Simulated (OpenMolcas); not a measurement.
## Multiconfigurational calculation for Cr⁴⁺

System: Cr⁴⁺, among 6 point charges of −1.43 e at 1.89 Å, trigonal antiprism (D3d), axial distortion 1.06, whose field is part of the energies.
Method: state-averaged SS-CASPT2, IPEA shift 0.25, imaginary shift 0.1 hartree, closed shells 3s 3p correlated, active space 2 electrons in the shell 3d, basis ANO-RCC-VDZP, DKH2 scalar Hamiltonian, spin-orbit coupling by RASSI with atomic mean-field integrals (OpenMolcas).

Input:
```
&GATEWAY
Coord
1

Cr 0.0 0.0 0.0
Basis=ANO-RCC-VDZP
Group=XYZ
NoMove
AngMom=0.0 0.0 0.0
AMFI
XField
3 Angstrom 0
0.000000 1.603156 1.000995 -1.430000
1.388374 -0.801578 1.000995 -1.430000
1.388374 0.801578 -1.000995 -1.430000
&SEWARD
&RASSCF
FileOrb=start.orb
Symmetry=1
Spin=3
nActEl=2 0 0
Inactive=3 6
Ras2=5 0
CIRoot=10 10 1
SDav=10
CIMx=300
Iter=120 100
PrWF=0.3
OrbListing=Nothing
MaxOrb=0
>>> COPY $Project.JobIph JOB001
&RASSCF
FileOrb=start.orb
Symmetry=1
Spin=1
nActEl=2 0 0
Inactive=3 6
Ras2=5 0
CIRoot=15 15 1
SDav=15
CIMx=300
Iter=120 100
PrWF=0.3
OrbListing=Nothing
MaxOrb=0
>>> COPY $Project.JobIph JOB002
&RASSI
NrOfJobIphs=2 10 15
1 2 3 4 5 6 7 8 9 10
1 2 3 4 5 6 7 8 9 10 11 12 13 14 15
IphNames
JOB001
JOB002
EJob
SpinOrbit
DIPRint=1.0
SOCoupling=1000.0
Subsets=2
Property=9
'ANGMOM' 1 'ANGMOM' 2 'ANGMOM' 3 'MLTPL  1' 1 'MLTPL  1' 2 'MLTPL  1' 3
'AMFI' 1 'AMFI' 2 'AMFI' 3
SOProperty=3
'ANGMOM' 1 'ANGMOM' 2 'ANGMOM' 3
>>> COPY JOB001 $Project.JobIph
&CASPT2
Multistate=10 1 2 3 4 5 6 7 8 9 10
NoMult
Frozen=2 3
IPEA=0.25
Imaginary=0.1
MaxIter=60
WThr=0.0 0.3 0.05
PrWF=0.5
NoMix
>>> COPY JOB002 $Project.JobIph
&CASPT2
Multistate=15 1 2 3 4 5 6 7 8 9 10 11 12 13 14 15
NoMult
Frozen=2 3
IPEA=0.25
Imaginary=0.1
MaxIter=60
WThr=0.0 0.3 0.05
PrWF=0.5
NoMix
```

The file start.orb holds starting orbitals from an earlier step. A driver script formed the levels outside the program, from RASSI's spin-orbit matrix and the CASPT2 energies (for multi-state variants, the effective Hamiltonian), averaged over the components of each term or state. The log and the time are those of the CASPT2 step.

Hardware: 1 CPU thread, shared host.

The program's output (extracts):
```
--- CASPT2 ---
Orbital specifications:
      -----------------------

      Symmetry species                           1   2
                                                ag  au
      Frozen orbitals                            2   3
      Inactive orbitals                          1   3
      Active orbitals                            5   0
      Secondary orbitals                         7  13
      Deleted orbitals                           0   0
      Number of basis functions                 15  19
Type of calculation                        SS-CASPT2
      Fock operator                              state-specific
      IPEA shift                                 0.25
      Real shift                                 0.00
      Imaginary shift                            0.10
      The input orbitals will be transformed to quasi-canonical
Reference energy:       -1055.6177394011
      E2 (Non-variational):      -0.2269655158
      Shift correction:          -0.0000612447
      E2 (Variational):          -0.2270267605
      Total energy:           -1055.8447661617
      Residual norm:              0.0000000477
      Reference weight:           0.96532
      Contributions to the CASPT2 correlation energy
      Active & Virtual Only:         -0.0032541018
      One Inactive Excited:          -0.0764471725
      Two Inactive Excited:          -0.1472642415
Reference energy:       -1055.6176573287
      E2 (Non-variational):      -0.2284598181
      Shift correction:          -0.0000628018
      E2 (Variational):          -0.2285226199
      Total energy:           -1055.8461799486
      Residual norm:              0.0000001098
      Reference weight:           0.96483
      Contributions to the CASPT2 correlation energy
      Active & Virtual Only:         -0.0033771381
      One Inactive Excited:          -0.0773585968
      Two Inactive Excited:          -0.1477240833
::    CASPT2 Root  1     Total energy:  -1055.84476616
::    CASPT2 Root  2     Total energy:  -1055.84617995
::    CASPT2 Root  3     Total energy:  -1055.84582701
::    CASPT2 Root  4     Total energy:  -1055.83663757
::    CASPT2 Root  5     Total energy:  -1055.83692248
::    CASPT2 Root  6     Total energy:  -1055.83455344
::    CASPT2 Root  7     Total energy:  -1055.81861923
::    CASPT2 Root  8     Total energy:  -1055.76783772
::    CASPT2 Root  9     Total energy:  -1055.76755085
::    CASPT2 Root 10     Total energy:  -1055.75640151
--- CASPT2 ---
Orbital specifications:
      -----------------------

      Symmetry species                           1   2
                                                ag  au
      Frozen orbitals                            2   3
      Inactive orbitals                          1   3
      Active orbitals                            5   0
      Secondary orbitals                         7  13
      Deleted orbitals                           0   0
      Number of basis functions                 15  19
Type of calculation                        SS-CASPT2
      Fock operator                              state-specific
      IPEA shift                                 0.25
      Real shift                                 0.00
      Imaginary shift                            0.10
      The input orbitals will be transformed to quasi-canonical
Reference energy:       -1055.5414939392
      E2 (Non-variational):      -0.2424611999
      Shift correction:          -0.0000749944
      E2 (Variational):          -0.2425361943
      Total energy:           -1055.7840301335
      Residual norm:              0.0000001471
      Reference weight:           0.96112
      Contributions to the CASPT2 correlation energy
      Active & Virtual Only:         -0.0082746415
      One Inactive Excited:          -0.0778242453
      Two Inactive Excited:          -0.1563623131
Reference energy:       -1055.5414939366
      E2 (Non-variational):      -0.2422023037
      Shift correction:          -0.0000747023
      E2 (Variational):          -0.2422770060
      Total energy:           -1055.7837709425
      Residual norm:              0.0000001465
      Reference weight:           0.96121
      Contributions to the CASPT2 correlation energy
      Active & Virtual Only:         -0.0082702707
      One Inactive Excited:          -0.0777028453
      Two Inactive Excited:          -0.1562291878
::    CASPT2 Root  1     Total energy:  -1055.78403013
::    CASPT2 Root  2     Total energy:  -1055.78377094
::    CASPT2 Root  3     Total energy:  -1055.78175025
::    CASPT2 Root  4     Total energy:  -1055.77814023
::    CASPT2 Root  5     Total energy:  -1055.77823630
::    CASPT2 Root  6     Total energy:  -1055.74371073
::    CASPT2 Root  7     Total energy:  -1055.74058929
::    CASPT2 Root  8     Total energy:  -1055.74029269
::    CASPT2 Root  9     Total energy:  -1055.73406392
::    CASPT2 Root 10     Total energy:  -1055.73381552
::    CASPT2 Root 11     Total energy:  -1055.72965250
::    CASPT2 Root 12     Total energy:  -1055.73041651
::    CASPT2 Root 13     Total energy:  -1055.71900364
::    CASPT2 Root 14     Total energy:  -1055.71923941
::    CASPT2 Root 15     Total energy:  -1055.59436933
```

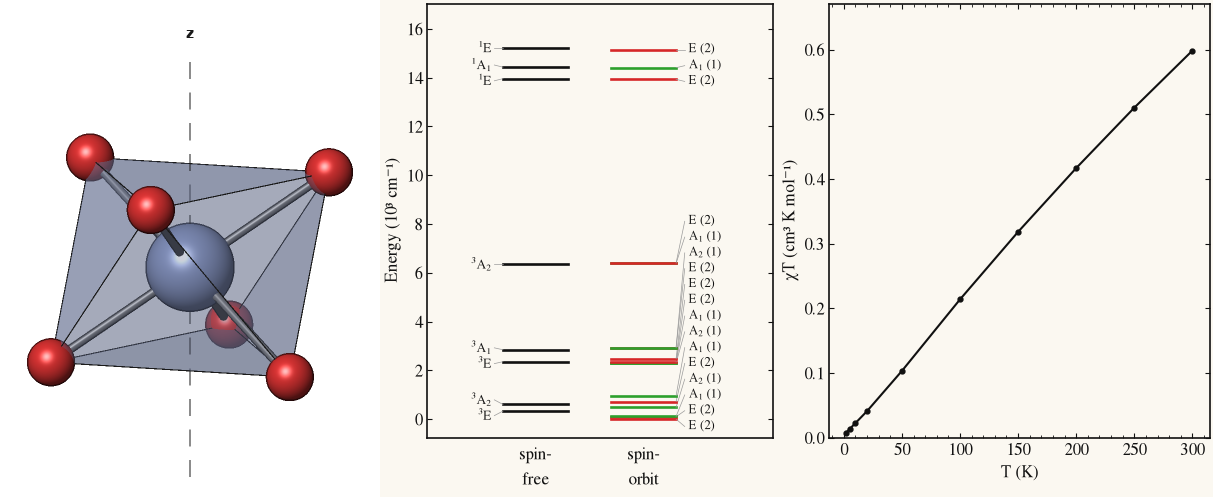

**Figure 1.** Cr⁴⁺ (3d²) among 6 point charges of −1.43 e at 1.89 Å, arranged as: trigonal antiprism (D3d), axial distortion 1.06, with its levels and susceptibility. Labels give the representation in O, Td, D4 or D3 as the site allows (double group for half-integer spin) where it could be assigned and, in brackets, the degeneracy; spin-free states, where drawn, share the zero of the spin-orbit levels. Powder susceptibility by Van Vleck's formula. The ground level is E, doubly degenerate, 100 % from states of spin multiplicity 3. Its principal g values are 0.00, 0.00 and 0.36, easy-axis. The next level lies at 96 cm⁻¹ (E). The lowest spin-free state is ³E, from the free-ion F term; of the same spin there follow at 272 cm⁻¹ (³A₂), 2,020 cm⁻¹ (³E) and 2,510 cm⁻¹ (³A₁) above it. χT is 0.00784 cm³ K mol⁻¹ at 2 K and 0.598 at 300 K, an effective moment of 2.19 μB.

Results in brief:

- outcome: converged
- energy of the lowest spin-free term: −1055.84600 hartree
- energy of the lowest spin-orbit level: −1055.84750 hartree
- CASPT2 correlation energy: −0.2283 hartree
- largest spread among components of a term: 77.5 cm⁻¹
- lowest reference weight: 0.955
- wall time: 1.4 s

Notes:

The components of ³E, which symmetry makes degenerate, are split by 77 cm⁻¹ in CASPT2, and those of 6 more by over 50 cm⁻¹. This is an artefact; the levels of such states rest on averages and are uncertain by about as much. To bear in mind: point charges lack covalency, field too small at true ligand charges.
